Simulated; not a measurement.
# V_S-Al_Cd in CdS (F-43m), charge +1

Aim: the structure, spin and electronic states of V_S-Al_Cd in CdS (F-43m) with charge +1. The model is a cell of 54 host atoms with 1 site emptied and Al put on another atom's site.

Calculated with an electronic-structure code; plane-wave PAW DFT, r2SCAN; relaxation and single points of a defect supercell at fixed charge in a uniform background.

**1. Set-up**

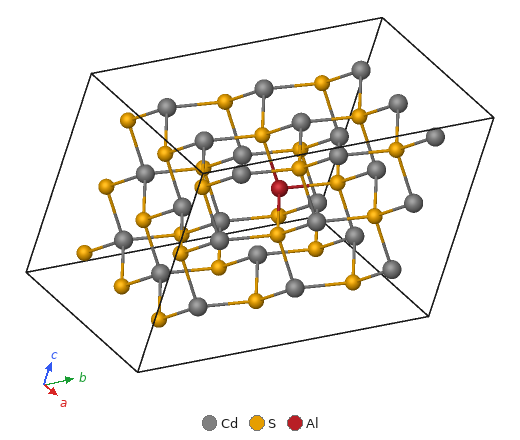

The cell as given, slightly off an axis (cadmium grey, sulfur orange, aluminium red).

The cell holds 53 atoms: 26 Cd, 26 S and 1 Al. Cell: a = 12.471 Å, b = 12.471 Å, c = 12.471 Å, α = 60.0°, β = 60.0°, γ = 60.0°. It derives from CdS (space group F-43m). Nearest the centre at fractional (0.292, 0.625, 0.625): Al34 at 1.27 Å, Cd28 at 3.20 Å, Cd16 at 3.20 Å, Cd32 at 3.20 Å, S15 at 3.20 Å, S11 at 3.20 Å, S27 at 3.20 Å, S21 at 4.35 Å. The cell carries charge +1.

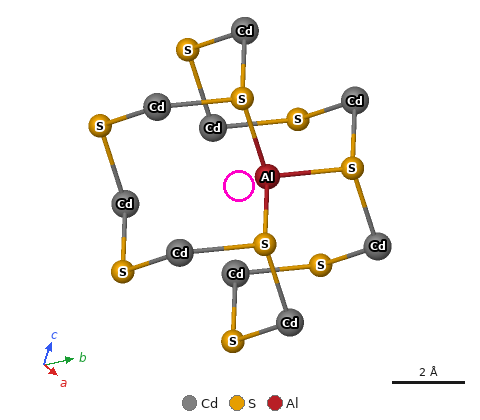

The atoms within 5 Å of the centre. A ring marks the centre wherever it is empty.

Known beforehand: the electronic dielectric constant, 6.49, and the static one, 10.34, computed on the host (DFPT, PBEsol, on the r2SCAN cell), and a cell off the functional's own equilibrium shifts the ionic part.

The cell's shortest repeat is 12.5 Å.

**2. Relaxation, r2SCAN**

Random displacements of about 0.05 Å break the site symmetry at the start, so that the relaxation can reach a distorted minimum if there is one. Forces are taken at one point at (¼, ¼, ¼). The cell holds 1 electron fewer than the neutral one, with a uniform background that keeps it neutral on the whole.

Contents of qp1.relax/input.yaml:

```yaml
crystal:
  lattice:
    - [0.0, 8.81802968, 8.81802968]
    - [8.81802968, 0.0, 8.81802968]
    - [8.81802968, 8.81802968, 0.0]
  atoms:
    - { symbol: Cd, position: [0.0, 0.0, 0.0] }
    - { symbol: S, position: [0.25, 0.25, 0.25] }
    - { symbol: Cd, position: [0.0, 0.0, 0.33333333] }
    - { symbol: S, position: [0.25, 0.25, 0.58333333] }
    - { symbol: Cd, position: [0.0, 0.0, 0.66666667] }
    - { symbol: S, position: [0.25, 0.25, 0.91666667] }
    - { symbol: Cd, position: [0.0, 0.33333333, 0.0] }
    - { symbol: S, position: [0.25, 0.58333333, 0.25] }
    - { symbol: Cd, position: [0.0, 0.33333333, 0.33333333] }
    - { symbol: Cd, position: [0.0, 0.33333333, 0.66666667] }
    - { symbol: S, position: [0.25, 0.58333333, 0.91666667] }
    - { symbol: Cd, position: [0.0, 0.66666667, 0.0] }
    - { symbol: S, position: [0.25, 0.91666667, 0.25] }
    - { symbol: Cd, position: [0.0, 0.66666667, 0.33333333] }
    - { symbol: S, position: [0.25, 0.91666667, 0.58333333] }
    - { symbol: Cd, position: [0.0, 0.66666667, 0.66666667] }
    - { symbol: S, position: [0.25, 0.91666667, 0.91666667] }
    - { symbol: Cd, position: [0.33333333, 0.0, 0.0] }
    - { symbol: S, position: [0.58333333, 0.25, 0.25] }
    - { symbol: Cd, position: [0.33333333, 0.0, 0.33333333] }
    - { symbol: S, position: [0.58333333, 0.25, 0.58333333] }
    - { symbol: Cd, position: [0.33333333, 0.0, 0.66666667] }
    - { symbol: S, position: [0.58333333, 0.25, 0.91666667] }
    - { symbol: Cd, position: [0.33333333, 0.33333333, 0.0] }
    - { symbol: S, position: [0.58333333, 0.58333333, 0.25] }
    - { symbol: Cd, position: [0.33333333, 0.33333333, 0.33333333] }
    - { symbol: S, position: [0.58333333, 0.58333333, 0.58333333] }
    - { symbol: Cd, position: [0.33333333, 0.33333333, 0.66666667] }
    - { symbol: S, position: [0.58333333, 0.58333333, 0.91666667] }
    - { symbol: Cd, position: [0.33333333, 0.66666667, 0.0] }
    - { symbol: S, position: [0.58333333, 0.91666667, 0.25] }
    - { symbol: Cd, position: [0.33333333, 0.66666667, 0.33333333] }
    - { symbol: S, position: [0.58333333, 0.91666667, 0.58333333] }
    - { symbol: Al, position: [0.33333333, 0.66666667, 0.66666667] }
    - { symbol: S, position: [0.58333333, 0.91666667, 0.91666667] }
    - { symbol: Cd, position: [0.66666667, 0.0, 0.0] }
    - { symbol: S, position: [0.91666667, 0.25, 0.25] }
    - { symbol: Cd, position: [0.66666667, 0.0, 0.33333333] }
    - { symbol: S, position: [0.91666667, 0.25, 0.58333333] }
    - { symbol: Cd, position: [0.66666667, 0.0, 0.66666667] }
    - { symbol: S, position: [0.91666667, 0.25, 0.91666667] }
    - { symbol: Cd, position: [0.66666667, 0.33333333, 0.0] }
    - { symbol: S, position: [0.91666667, 0.58333333, 0.25] }
    - { symbol: Cd, position: [0.66666667, 0.33333333, 0.33333333] }
    - { symbol: S, position: [0.91666667, 0.58333333, 0.58333333] }
    - { symbol: Cd, position: [0.66666667, 0.33333333, 0.66666667] }
    - { symbol: S, position: [0.91666667, 0.58333333, 0.91666667] }
    - { symbol: Cd, position: [0.66666667, 0.66666667, 0.0] }
    - { symbol: S, position: [0.91666667, 0.91666667, 0.25] }
    - { symbol: Cd, position: [0.66666667, 0.66666667, 0.33333333] }
    - { symbol: S, position: [0.91666667, 0.91666667, 0.58333333] }
    - { symbol: Cd, position: [0.66666667, 0.66666667, 0.66666667] }
    - { symbol: S, position: [0.91666667, 0.91666667, 0.91666667] }
  host:
    repeats: [3, 3, 3]
    atoms:
      - { symbol: Cd, position: [0.0, 0.0, 0.0] }
      - { symbol: S, position: [0.75, 0.75, 0.75] }
total_charge: 1
basis:
  ecutwfc: 500
  xc_grid: 2
hamiltonian:
  xc: r2scan
  pseudopotentials: { kind: paw, paw: { folder: soft_1 } }
kpoints:
  mp_grid: { grid: [1, 1, 1], shift: [0.25, 0.25, 0.25] }
scf:
  occupations: { method: fixed }
  max_iter: 100
output:
  forces: true
  charged_corrections:
    epsilon: 6.49
    static_epsilon: 10.34
    defect_position: [0.291667, 0.625, 0.625]
relax:
  f_tol: 0.02
  max_steps: 80
  random_displacement: { amplitude: 0.05, seed: 8423 }
checkpoint:
  write: "../qp1.relax.run"
  compress: false
  write_wavefunctions: true
  write_every: 100000
```

The run is started by

```console
$ dft run input.yaml --threads 32 --pin off --max-ram 56524MiB --backend cuda --events-out ev --progress --plain --runs-dir out --max-vram 78GiB
```

Log:

```text
[... repeated set-up lines and file paths are left out, and long positions are rounded to six places ...]
Engine: dft, aarch64-unknown-linux-gnu
[...]
Pseudopotential: Cd, paw, valence charge 20, recommended cutoff 500 eV (meta_gga), soft_1/Cd.paw
Pseudopotential: S, paw, valence charge 6, recommended cutoff 500 eV (meta_gga), soft_1/S.paw
Pseudopotential: Al, paw, valence charge 3, recommended cutoff 500 eV (meta_gga), soft_1/Al.paw
Functional definition: r2SCAN
[...]
Crystal: 53 atoms, lattice volume = 1371.338 Å³
Basis set: ecut = 500 eV, 34717 PW (Γ), exchange–correlation on 192×192×192 points (8 copies of the dense FFT grid, shifted against one another)
Bands: 407, of which v1, the nominal top of the filled ones, is band 339 counted from 1 (338 counted from 0)
[...]
k-points: 1
[...]
SCF 1 converged in 8 iterations: F = -239111.236557 eV  dr2 = 1.52e-6
[...]
relax step   1: F+E_penalty+E_count = -239111.23655695 eV  Δ(F+E_penalty+E_count) = +0.000e0 eV  max|allowed force component| = 1.399e0 eV/Å  Δτ_max = 0.0000 Å  (8 SCF iters, dr2 threshold 1.00e-5 eV, [...]
[... the SCF cycles and remarks between the steps are left out from here to the last step ...]
relax step   9: F+E_penalty+E_count = -239112.76918122 eV  Δ(F+E_penalty+E_count) = -1.297e-2 eV  max|allowed force component| = 3.241e-2 eV/Å  Δτ_max = 0.0574 Å  (7 SCF iters, dr2 threshold 9.89e-7 e [...]
relax step  10: F+E_penalty+E_count = -239112.77069746 eV  Δ(F+E_penalty+E_count) = -1.516e-3 eV  max|allowed force component| = 3.085e-2 eV/Å  Δτ_max = 0.0148 Å  (7 SCF iters, accepted)
[...]
relax step  11: F+E_penalty+E_count = -239112.77138516 eV  Δ(F+E_penalty+E_count) = -6.877e-4 eV  max|allowed force component| = 8.062e-3 eV/Å  Δτ_max = 0.0086 Å  (6 SCF iters, accepted)
[...]
SCF converged after 2 iterations
[...]
--- Relaxed structure (11 steps of the walk, 11 accepted, 0 SCFs on fresh bases) ---
[...]
```

It took 12 s on 1 × NVIDIA GB200 with 32 threads of Arm Neoverse V2, shared host; peak memory 2.3 GiB.

Relaxation path:

| step | energy less that of the first step (eV) | largest force component (eV/Å) |
| --- | --- | --- |
| 1 | 0.0000 | 1.3991 |
| 2 | -0.9618 | 0.4503 |
| 3 | -1.0968 | 0.1437 |
| 4 | -1.1428 | 0.1714 |
| 5 | -1.2630 | 0.2334 |
| 6 | -1.3730 | 0.2265 |
| 7 | -1.4638 | 0.1478 |
| 8 | -1.5197 | 0.0682 |
| 9 | -1.5326 | 0.0324 |
| 10 | -1.5341 | 0.0308 |
| 11 | -1.5348 | 0.0081 |

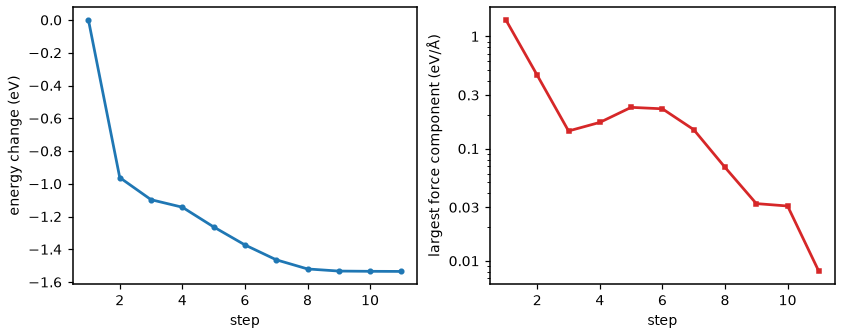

Energy and largest force along the relaxation.

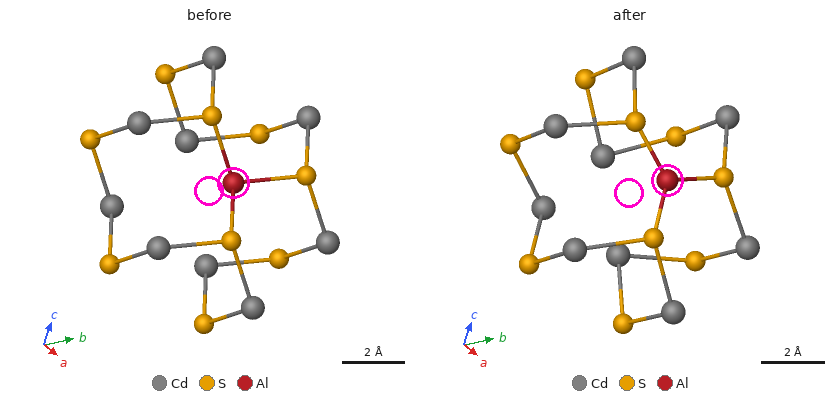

Before and after: the atoms that start within 5 Å of the centre. Al34, which moves most, is ringed if it is among them. A ring with no atom in it marks the empty centre.

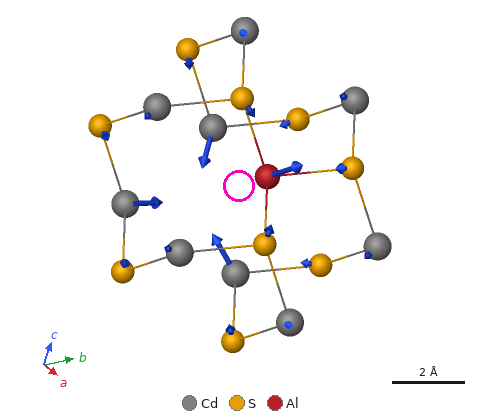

Displacements in the relaxation from the typed sites near the centre, exaggerated, the mean shift taken out; the longest in the cell stands for 0.68 Å. A ring marks the centre wherever it is empty.

The atoms that moved most (Å, from the sites as typed, ahead of the random displacement, the mean shift of all atoms taken out):

| atom | dx | dy | dz | length |
| --- | --- | --- | --- | --- |
| Al34 | 0.394 | 0.395 | 0.394 | 0.683 |
| Cd16 | -0.426 | 0.229 | 0.230 | 0.536 |
| Cd32 | 0.230 | 0.229 | -0.427 | 0.536 |
| Cd28 | 0.229 | -0.426 | 0.228 | 0.535 |
| S15 | -0.076 | 0.168 | -0.076 | 0.200 |
| S11 | -0.075 | -0.075 | 0.168 | 0.199 |
| S27 | 0.168 | -0.075 | -0.075 | 0.198 |
| S25 | 0.089 | -0.071 | -0.128 | 0.172 |

The largest force component ends at 0.0081 eV/Å, within the tolerance of 0.02 eV/Å. The energy fell by 1.53 eV, counted from the randomly displaced start.

The atoms nearest to the centre after the run:

| atom | distance (Å) |
| --- | --- |
| Al34 | 1.953 |
| Cd16 | 2.808 |
| Cd28 | 2.814 |
| Cd32 | 2.816 |
| S11 | 3.058 |
| S15 | 3.061 |
| S27 | 3.067 |
| S47 | 4.216 |
| S51 | 4.219 |
| S6 | 4.219 |
| S13 | 4.225 |
| S21 | 4.225 |
| S25 | 4.227 |

**3. Single point**

Defect states can disperse in a cell of this size, so the energy is taken again at a 2×2×2 shifted mesh, on the relaxed structure. This run also reports how far each state near the gap is spread.

The sampling is now a 2×2×2 shifted mesh.

Contents of qp1.point/input.yaml:

```yaml
crystal:
  checkpoint: "../qp1.relax.run"
  host: checkpoint
total_charge: 1
basis:
  ecutwfc: 500
  xc_grid: 2
hamiltonian:
  xc: r2scan
  pseudopotentials: { kind: paw, paw: { folder: soft_1 } }
kpoints:
  mp_grid: { grid: [2, 2, 2], shift: [0.5, 0.5, 0.5] }
scf:
  occupations: { method: fermi_dirac, width: 0.01 }
  max_iter: 100
output:
  forces: true
  eigenvalues: true
  charged_corrections:
    epsilon: 6.49
    static_epsilon: 10.34
    defect_position: [0.291667, 0.625, 0.625]
  eigenstates: { localisation: true }
  populations: true
checkpoint:
  read: "../qp1.relax.run"
  write: "../qp1.point.run"
  compress: false
  write_wavefunctions: false
  write_every: 100000
```

Log:

```text
crystal.checkpoint: the structure is that of <dir>, a `relax` run, at its step 11: its result, under r2scan at a charge of 1 e; 53 atoms read, 0 with a starting moment; crystal.structure_sha256 for th [...]
[...]
Crystal: 53 atoms, lattice volume = 1371.338 Å³
Basis set: ecut = 500 eV, 34717 PW (Γ), exchange–correlation on 192×192×192 points (8 copies of the dense FFT grid, shifted against one another)
[...]
SCF iter   2: F=—  HF=-239113.973680 eV  |F-HF|=—  |Δ(HF+E_count)|=   1.53e-2  Δρ=7.43e-4  dr2=1.02e-2  dr2_τ=2.09e-4  ethr=6.68e-6  ⟨swp⟩=3.0  Hψ=2018  notcnv=0  defer=192
[...]
SCF iter   4: F=—  HF=-239113.970607 eV  |F-HF|=—  |Δ(HF+E_count)|=   6.00e-3  Δρ=3.94e-5  dr2=3.63e-5  dr2_τ=2.91e-6  ethr=7.68e-8  ⟨swp⟩=2.0  Hψ=2001  notcnv=0  defer=190
SCF iter   5: F=—  HF=-239113.987391 eV  |F-HF|=—  |Δ(HF+E_count)|=   1.68e-2  Δρ=1.79e-5  dr2=4.64e-6  dr2_τ=1.36e-7  ethr=5.35e-9  ⟨swp⟩=2.0  Hψ=2502  notcnv=0  defer=190
[...]
SCF 1 converged in 7 iterations: F = -239113.987392 eV  dr2 = 6.08e-8
[...]
SCF converged after 7 iterations
[...]
--- Löwdin populations: 53 sites ---
[...]
spilling = 0.007259 (of n_electrons = 678.000000)
[...]
```

Elapsed: 4.8 s, on 1 × NVIDIA GB200 with 32 threads; peak memory 2.7 GiB.

Under r2SCAN at a 2×2×2 shifted mesh the largest force component on this structure is 0.08 eV/Å.

States next to the filling edge at the first k-point, on the run's own zero (eigenstates.tsv). The participation number counts the atoms that a state is spread over, of 53; bands count from 0.

| spin | band | energy (eV) | occupation | participation | largest share on | share |
| --- | --- | --- | --- | --- | --- | --- |
| both | 333 | 5.579 | 2.00 | 23.2 | S47 | 0.07 |
| both | 334 | 5.624 | 2.00 | 27.7 | S25 | 0.06 |
| both | 335 | 5.624 | 2.00 | 27.7 | S6 | 0.08 |
| both | 336 | 5.936 | 2.00 | 14.7 | Cd16 | 0.13 |
| both | 337 | 5.941 | 2.00 | 26.6 | S49 | 0.07 |
| both | 338 | 5.942 | 2.00 | 26.6 | S19 | 0.08 |
| both | 339 | 8.105 | 0.00 | 45.0 | Al34 | 0.05 |
| both | 340 | 8.889 | 0.00 | 12.0 | Al34 | 0.25 |
| both | 341 | 9.135 | 0.00 | 10.6 | Cd28 | 0.23 |
| both | 342 | 9.136 | 0.00 | 10.7 | Cd16 | 0.21 |
| both | 343 | 9.192 | 0.00 | 28.7 | Al34 | 0.13 |

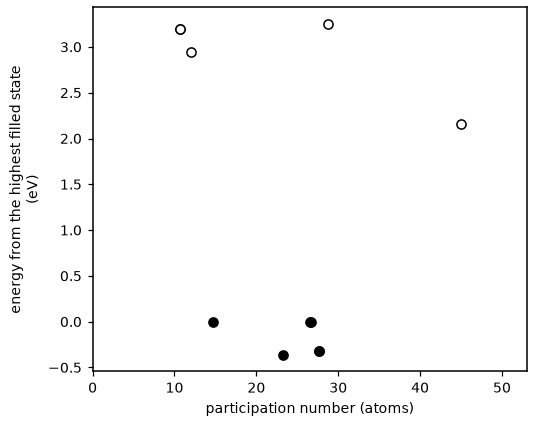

States next to the filling edge at the first k-point: energy against spread. Filled marks are occupied, open marks empty.

Under r2SCAN at the first k-point of a 2×2×2 shifted mesh, the highest filled state is spread over 27 of 53 atoms, and the lowest empty one, 2.16 eV above it, is spread over 45 of 53 atoms.

From the caveats of place-levels on the r2SCAN run of this state at a 2×2×2 shifted mesh, each cut to its opening words:

- charge +1: it parts from the run at its places by a charge that spreads by about 2.6 Å along one vector (1.8 Å or more is wide), by its potential at epsilon 6.49, taken [...]
- charge +1: the far atoms show a dipole or second moment of the defect's charge, for which the correction takes or leaves out 0.074 eV: further moments aren't read, and [...]
- charge +1: its displacements don't fall off away from the defect: farther atoms stand 0.053 Å off the host's places

**4. Summary of results**

| Property | Result |
| --- | --- |
| charge | +1 |
| total moment | none, the run has no spin polarisation |
| energy gained in the first finished relaxation of this state as set up | 1.53 eV, from the randomly displaced start |
| largest displacement from the ideal sites | 0.68 Å |
| atoms nearest to the centre | Al 1.95, Cd 2.81, Cd 2.81, Cd 2.82, S 3.06, S 3.06, S 3.07 Å |
| highest filled state at the first k-point | spread over 27 of 53 atoms |
| lowest empty state at the first k-point | 2.16 eV above it, spread over 45 of 53 atoms |

In words: At charge +1 the cell relaxes by 1.53 eV from its start (a figure that depends in part on that start) in its first finished relaxation; after the last one (r2SCAN) atoms stand up to 0.68 Å from the ideal sites; at the first k-point the highest filled state is spread over 27 of 53 atoms and the lowest empty one lies 2.16 eV above it. place-levels (r2SCAN) holds charge +1 at 0 μB (lowest) and 2 μB (1.50 eV over the lowest), and puts (+2/+1) at 0.55 eV (no change of the lowest state) and (+1/0) at 1.75 eV (no change of the lowest state) above the valence top, with a gap of 1.54 eV. The energy fell by 1.535 eV from the randomly displaced start; against the sites as typed, Al34 ends farthest off, by 0.68 Å, once the mean shift is taken out. Against a neutral run at the same places, place-levels reads the difference in charge as wide (2.60 Å where it is widest against the cell, wide from 1.76 Å); the carrier so read can be that of either run. What this leaves open: r2SCAN makes the gap too small and tends to spread out bound carriers; spin–orbit coupling, which can matter with heavy atoms, is left out.

[Logs are printed without paths, hosts, clocks, repeated set-up lines and the standing remarks that a program may print on its own settings, such as how far it seeks lower states.]

[Hosts, paths, dates, database ids (printed as entryN), source tags and the programs' standing remarks are cut or masked in the printed files.]

[A defect's name tells the site on which it was built; relaxed atoms can leave that site.]

[For some hosts the program warned that the k-mesh of the response run may be too coarse for force constants and the static dielectric constant; such warnings are not shown here.]
